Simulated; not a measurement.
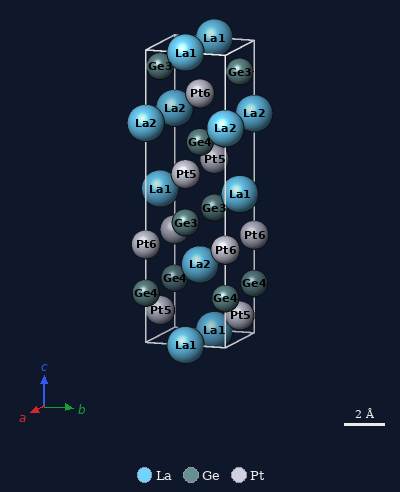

Figure 1. The structure as given in the input (spheres-only view of the cell 2 times as large as that of the calculation, set on its symmetry axes, seen slightly off an axis; atoms are numbered from 1 in the order of the input).

**Single-point calculation of LaGePt**

- system: LaGePt (I4₁md, 6 atoms in the cell)
- method: DFT, PBE, plane waves, PAW, no spin polarisation

The structure derives from a Materials Project entry. Figures and captions count atoms from 1; the log counts them from 0 in places.

## The input
```yaml
crystal:
  lattice:
    - [-2.151896905, 2.151896905, 7.5707690447]
    - [2.151896905, -2.151896905, 7.5707690447]
    - [2.151896905, 2.151896905, -7.5707690447]
  atoms:
    - { symbol: La, position: [0.5002012936, 1.0002012936, 0.5] }
    - { symbol: La, position: [0.7502012936, 0.7502012936, 0.0] }
    - { symbol: Ge, position: [0.9189479948, 0.4189479948, 0.5] }
    - { symbol: Ge, position: [0.1689479948, 0.1689479948, 0.0] }
    - { symbol: Pt, position: [0.0848497116, 0.5848497116, 0.5] }
    - { symbol: Pt, position: [0.3348497116, 0.3348497116, 0.0] }
basis:
  ecutwfc: 420
kpoints:
  mp_grid: { grid: [6, 6, 6] }
  band_path:
    path:
      - [[0.0, 0.0, 0.0], [0.0, 0.0, 0.5], [0.25, 0.25, 0.25], [0.0, 0.5, 0.0], [0.0, 0.0, 0.0], [0.5, 0.5, -0.5], [0.27019775, 0.72980225, -0.27019775]]
      - [[-0.27019775, 0.27019775, 0.27019775], [0.0, 0.0, 0.0]]
      - [[0.0, 0.0, 0.5], [-0.04039549, 0.04039549, 0.5]]
      - [[0.5, 0.5, -0.04039549], [0.5, 0.5, -0.5]]
    npoints: 14
hamiltonian:
  xc: pbe
scf:
  occupations: { method: fermi_dirac, width: 0.15 }
  n_extra_bands: 15
output:
  forces: true
  stress: true
  eigenvalues: true
  populations: true
  dos: { projected: true, de: 0.02, nscf_kmesh: { grid: [9, 9, 9] } }
  bader: true
  write_density: true
  write_potential: true
  elf: true
  volumetric_format: npy
```

Hardware: 1 thread of Intel Xeon (Granite Rapids), 192 GiB of memory available, shared host.

Run as:
```bash
dft run input.yaml --threads 1 --pin off --max-ram 2560MiB --backend cpu --events-out ev --progress --plain --runs-dir out
```

## Log
```
basis.fft_grid_basis auto: the FFT boxes are laid along the combinations [[1, -1, 0], [0, 1, 0], [1, 0, 1]] of the cell's own vectors, 6.086, 8.160 and 4.304 Å long. The dense box has 45×60×30 points. Along the cell's own vectors, as sized, it would have 60×60×60, 2.67 times as many. Of the 8 symmetry operations that the crystal satisfies within crystal.symmetry.tolerance (time reversal apart; of a slab, those that keep its plane) the dense box along the cell's own vectors carries 8, and the one as laid loses 7 of those. basis.fft_grid_basis: typed keeps the cell's own vectors: state it where this run's energies or levels are differenced outside the engine with another run's, or held beside a run that keeps those vectors. Those combinations have planes normal to reciprocal vector 3, as the cell's own vectors have. Each planar average written beside output.write_density, output.write_potential has a row for each plane of the box: 30. The volumetric files lie along those combinations, not along the cell's own vectors: a cube or XSF file states them, and fields.json those of NumPy files.
La: projections on atomic orbitals take those of the free atom [Kr 4d10] 4f0 5s2 5p6 5d1 6s2, of charge +0.00 (hamiltonian.pseudopotentials.projection_atoms); the dataset's partial waves leave at most 1.9e-5 of an orbital's norm unspanned inside its sphere
scf.n_extra_bands = 15 over 43 filled bands (N_el = 86.0): the run solves 58 bands
Engine: dft, x86_64-unknown-linux-gnu
Pseudopotentials: kind: paw
Pseudopotential: La, paw, valence charge 11, recommended cutoff 420 eV (normal), La.paw
Pseudopotential: Ge, paw, valence charge 14, recommended cutoff 420 eV (normal), Ge.paw
Pseudopotential: Pt, paw, valence charge 18, recommended cutoff 420 eV (normal), Pt.paw
Functional definition: PBE
  parameter kappa = 0.804
  parameter beta = 0.06672455060314922
  exchange = pbe_x(kappa = kappa, mu = beta*pi^2/3)
  correlation = pbe_c(beta = beta)
Crystal: 6 atoms, lattice volume = 140.231 Å³
Basis set: ecut = 420 eV, 2729 PW (Γ), FFT grids on a1−a2, a2, a1+a3, exchange–correlation on 90×120×60 points (8 copies of the dense FFT grid, shifted against one another)
Bands: 58, of which v1, the nominal top of the filled ones, is band 43 counted from 1 (42 counted from 0)
Symmetry: 8 space group operations
Space group: I41md (ITA 109), of the structure as read, at distance tolerance 5.2e-5 Å
k-points: 30 of 216 (time reversal used)
Non-local potential: La, projectors of the file, l = 0: 3, l = 1: 2, l = 2: 2, l = 3: 3
Non-local potential: Ge, projectors of the file, l = 0: 2, l = 1: 2, l = 2: 3, l = 3: 1
Non-local potential: Pt, projectors of the file, l = 0: 3, l = 1: 2, l = 2: 2, l = 3: 1
PAW form: soft (Blöchl's): semilocal exchange-correlation on the pseudo side does not see the compensation charge
PAW one-centre angular grid: La, 590 points (default); XC on 64 Gauss nodes
PAW one-centre angular grid: Ge, 590 points (default); XC on 64 Gauss nodes
PAW one-centre angular grid: Pt, 590 points (default); XC on 64 Gauss nodes
Initial density: superposition of atomic densities (neutral atoms: chi_scale 0, normalization atom), corrected by the library's trained network
Initial wavefunctions: pseudopotential atomic-orbital guess
Functional: x = pbe(κ = 0.804, μ = 0.2195149727645171), c = pbe(β = 0.06672455060314922)
SCF iter   1: F=—  HF=-46142.891632 eV  |F-HF|=—  |Δ(HF+E_count)|=         —  Δρ=2.93e-3  dr2=1.11e-2  ethr=1.77e-3  ⟨swp⟩=4.4  Hψ=5693  notcnv=0
preconditioner: auto → Kerker (q_TF=auto, 2.515 Å⁻¹)  [metal: Δε(μ)=0.044 eV  Ē_g=13.962 eV  σ=0.150 eV  W_gap=0.07  n_scr=34 (ndim 8)  ℏωp=25.5 eV  f_vac=0.000  D(μ)=3.74/eV (n_scr^D=24)]
SCF iter   2: F=—  HF=-46142.891980 eV  |F-HF|=—  |Δ(HF+E_count)|=   3.48e-4  Δρ=1.53e-3  dr2=2.41e-3  ethr=1.29e-5  ⟨swp⟩=2.3  Hψ=3326  notcnv=0
SCF iter   3: F=—  HF=-46142.892301 eV  |F-HF|=—  |Δ(HF+E_count)|=   3.21e-4  Δρ=7.35e-4  dr2=8.37e-4  ethr=2.80e-6  ⟨swp⟩=1.8  Hψ=1982  notcnv=0
SCF iter   4: F=—  HF=-46142.892336 eV  |F-HF|=—  |Δ(HF+E_count)|=   3.52e-5  Δρ=1.43e-4  dr2=4.93e-5  ethr=9.73e-7  ⟨swp⟩=2.0  Hψ=2751  notcnv=0
SCF iter   5: F=—  HF=-46142.892569 eV  |F-HF|=—  |Δ(HF+E_count)|=   2.33e-4  Δρ=5.13e-5  dr2=5.26e-6  ethr=5.73e-8  ⟨swp⟩=2.0  Hψ=2824  notcnv=0
SCF iter   6: F=—  HF=-46142.892569 eV  |F-HF|=—  |Δ(HF+E_count)|=   2.03e-7  Δρ=2.59e-5  dr2=9.43e-7  ethr=6.11e-9  ⟨swp⟩=2.0  Hψ=2898  notcnv=0
SCF iter   7: F=-46142.892568 eV  HF=-46142.892568 eV  |F-HF|=4.54e-8  |Δ(HF+E_count)|=   7.59e-7  Δρ=8.73e-6  dr2=7.24e-8  ethr=1.16e-10  ⟨swp⟩=9.4  Hψ=12966  notcnv=0
SCF 1 converged in 7 iterations: F = -46142.892568 eV  dr2 = 7.24e-8
  greatest PAW one-centre occupation: 1.000 electrons in one spin orbital (limit 2), on the Pt atom at site 5 (counted from 0), in its partial waves of l = 0
```

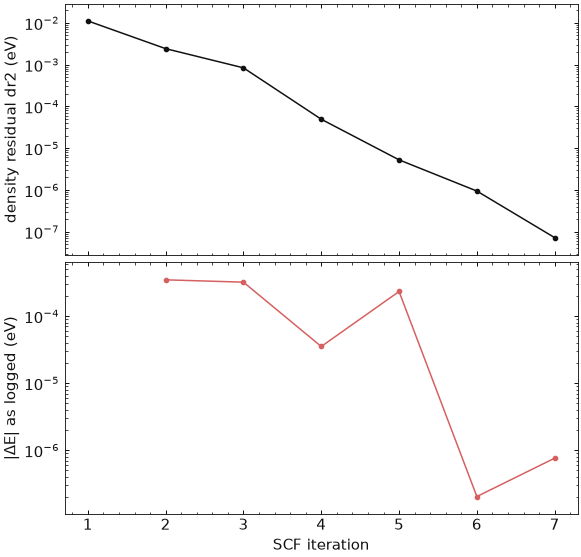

Figure 2. Convergence of the self-consistent field: density residual dr2 and size of the energy change against the SCF iteration. The residual falls at every step.

```
NSCF: frozen V_eff on 130 k-points
NSCF: frozen V_eff on 75 k-points
SCF converged after 7 iterations
Free energy (F): -46142.892568 eV
Harris-Foulkes:  -46142.892568 eV  (|F-HF|=4.54e-8)
Internal energy: -46142.603896 eV  (E = F + TS)
E sigma→0 (E₀):  -46142.748232 eV
Entropy (-TS):   -0.288672 eV (-48.112 meV/atom)
Fermi energy:    13.597922 eV
--- Per-component energies (eV) ---
  E_band       = -783.585557
  E_kinetic    = 1884.149558
  E_local      = -10221.691598  (includes V_loc(G=0)·N_el)
  E_nonlocal   = 1427.341434
  E_hartree    = 4246.750886
  E_xc         = -955.253648
  E_vxc        = -1032.444629  (∫ρ·V_xc dr)
  E_paw        = -33782.681036  (= ΣΔE_a)
  E_vpaw       = -1334.451950  (= ΣTr[D̂ρ^β])
  E_aug_tail   = 0.001033  (compensation charges beyond the density's cutoff)
  E_ewald      = -8741.220526
  E_smearing   = -0.288672  (= −TS)
  E_closure    = 0.000000  (closes the sum)
  Σ components = -46142.892568   (vs F -46142.892568, Δ=0.00e0)
--- Forces (eV/Å), atoms counted from 1 ---
  atom   1  La    -0.00000000     0.00000000    -0.00078940
  atom   2  La    -0.00000000     0.00000000    -0.00078940
  atom   3  Ge     0.00000000     0.00000000     0.00002843
  atom   4  Ge    -0.00000000     0.00000000     0.00002843
  atom   5  Pt     0.00000000    -0.00000000     0.00077700
  atom   6  Pt     0.00000000     0.00000000     0.00077700
  max |Σ_I F_I| component: 3.20e-5 eV/Å
--- Stress (GPa, compression-positive) ---
        0.002867      -0.000000       0.000000
       -0.000000       0.002867      -0.000000
        0.000000       0.000000      -0.007437
  P = ⅓ Tr σ = -0.0006 GPa (-0.006 kbar)
--- Band table (eV; the first three rows and the last of 30) ---
  k-point 0: bands = ["-84.7434", "-84.7434", "-39.0329", "-39.0316", "-39.0250", "-39.0250", "-38.8693", "-38.8693", "-18.9947", "-18.9704", "-10.4265", "-10.4242", "-10.4122", "-10.4116", "-10.4098", "-10.4098", "-10.4048", "-10.4009", "-10.4009", "-10.3977", "-2.9892", "-2.6383", "-2.6383", "-2.6043", "-2.6043", "-2.6037", "3.7104", "5.1109", "8.4516", "8.8828", "9.4896", "9.4896", "9.9148", "10.0684", "10.3688", "10.3688", "10.3865", "10.5610", "10.8250", "13.2866", "13.2866", "13.8599", "14.0004", "14.0004", "14.0523", "14.4171", "15.5494", "15.5494", "15.5524", "15.6586", "15.6824", "15.7632", "15.7645", "15.7645", "15.7709", "15.7784", "15.9630", "15.9630"]
  k-point 1: bands = ["-84.7434", "-84.7434", "-39.0327", "-39.0317", "-39.0252", "-39.0252", "-38.8695", "-38.8694", "-18.9856", "-18.9655", "-10.4253", "-10.4233", "-10.4128", "-10.4121", "-10.4102", "-10.4094", "-10.4045", "-10.4025", "-10.4022", "-10.3976", "-2.9325", "-2.7289", "-2.7007", "-2.6916", "-2.6671", "-2.5948", "4.1404", "5.1312", "8.6763", "9.0562", "9.2324", "9.6699", "9.9631", "9.9819", "10.3083", "10.4019", "10.5471", "10.5734", "10.9017", "12.3349", "12.5938", "13.1692", "13.6282", "14.0667", "14.8908", "15.0613", "15.3120", "15.4766", "15.5513", "15.6029", "15.7004", "15.7591", "15.7617", "15.7704", "15.7826", "15.7896", "15.9056", "15.9713"]
  k-point 2: bands = ["-84.7434", "-84.7434", "-39.0324", "-39.0318", "-39.0257", "-39.0257", "-38.8698", "-38.8698", "-18.9677", "-18.9572", "-10.4227", "-10.4213", "-10.4129", "-10.4124", "-10.4111", "-10.4098", "-10.4057", "-10.4055", "-10.4027", "-10.3985", "-2.8537", "-2.8508", "-2.8104", "-2.8016", "-2.7433", "-2.6197", "4.7136", "5.1152", "8.5772", "9.1995", "9.5763", "9.7099", "9.9556", "10.2547", "10.2952", "10.5428", "10.7254", "10.9247", "11.1540", "11.6061", "12.0055", "12.4822", "13.1902", "13.2046", "14.3619", "14.4497", "15.5223", "15.5482", "15.5893", "15.6597", "15.7047", "15.7382", "15.7576", "15.7652", "15.7914", "15.8042", "15.8379", "15.9059"]
  k-point 29: bands = ["-84.7434", "-84.7434", "-39.0323", "-39.0323", "-39.0250", "-39.0250", "-38.8693", "-38.8693", "-18.9825", "-18.9825", "-10.4257", "-10.4257", "-10.4119", "-10.4119", "-10.4097", "-10.4097", "-10.4010", "-10.4010", "-10.4010", "-10.4010", "-2.8053", "-2.8053", "-2.6524", "-2.6524", "-2.5897", "-2.5897", "4.3421", "4.3421", "8.7083", "8.7083", "9.3911", "9.3911", "10.0499", "10.0499", "10.4716", "10.4716", "10.5040", "10.5040", "11.8795", "11.8795", "13.2716", "13.2716", "14.0303", "14.0303", "14.4384", "14.4384", "15.5669", "15.5669", "15.6682", "15.6682", "15.6910", "15.6910", "15.7584", "15.7584", "15.7718", "15.7718", "15.8759", "15.8759"]
--- Löwdin populations: 6 sites ---
  site symbol       q [e]
     0     La     10.6920
     1     La     10.6920
     2     Ge     14.4421
     3     Ge     14.4421
     4     Pt     17.7257
     5     Pt     17.7257
  spilling = 0.003260 (of n_electrons = 86.000000)
--- Bader charges: 6 sites ---
  site symbol  charge [e]  shift [e]
     0     La      1.5527     0.0000
     1     La      1.5527     0.0000
     2     Ge     -0.2694     0.0012
     3     Ge     -0.2694     0.0012
     4     Pt     -1.2833     0.0012
     5     Pt     -1.2833     0.0012
  estimated error of the sums over rays = 7.9e-4 e
```

## File bader_charges.tsv
```
# site	symbol	x_ang	y_ang	z_ang	partial_charge_e	electrons	volume_ang3	relative_density_drop	shared_charge_e	partial_wave_shift_e
# quadrature_error_electrons = 7.9e-4
0	La	2.1519	0.0000	7.5738	1.55273	55.44727	22.45	-	1.55273	0.00000
1	La	0.0000	0.0000	11.3592	1.55274	55.44726	22.45	-	1.55274	0.00000
2	Ge	0.0000	2.1519	6.3435	-0.26940	32.26940	20.73	-	-0.26940	0.00119
3	Ge	0.0000	0.0000	2.5581	-0.26941	32.26941	20.73	-	-0.26941	0.00119
4	Pt	2.1519	0.0000	1.2848	-1.28333	79.28333	26.94	-	-1.28333	0.00119
5	Pt	0.0000	0.0000	5.0701	-1.28333	79.28333	26.94	-	-1.28333	0.00119
```

## Key numbers

- outcome: converged
- space group (tolerance 0.01 Å): I4₁md (109)
- electrons treated: 86
- free energy: −46142.8926 eV
- Fermi energy: 13.598 eV
- gap on the k-point mesh: none (metallic)
- pressure: 0.00 GPa
- largest force (length of the vector): 0.001 eV/Å
- wall time: 2 min
- peak memory: 0.88 GiB

## Remarks

These settings are looser than, or depart from, a standard set-up, so the numbers are not reference values for this system. Results for this metal are sensitive to the k-point mesh. Spin–orbit coupling is left out, which matters for Pt.
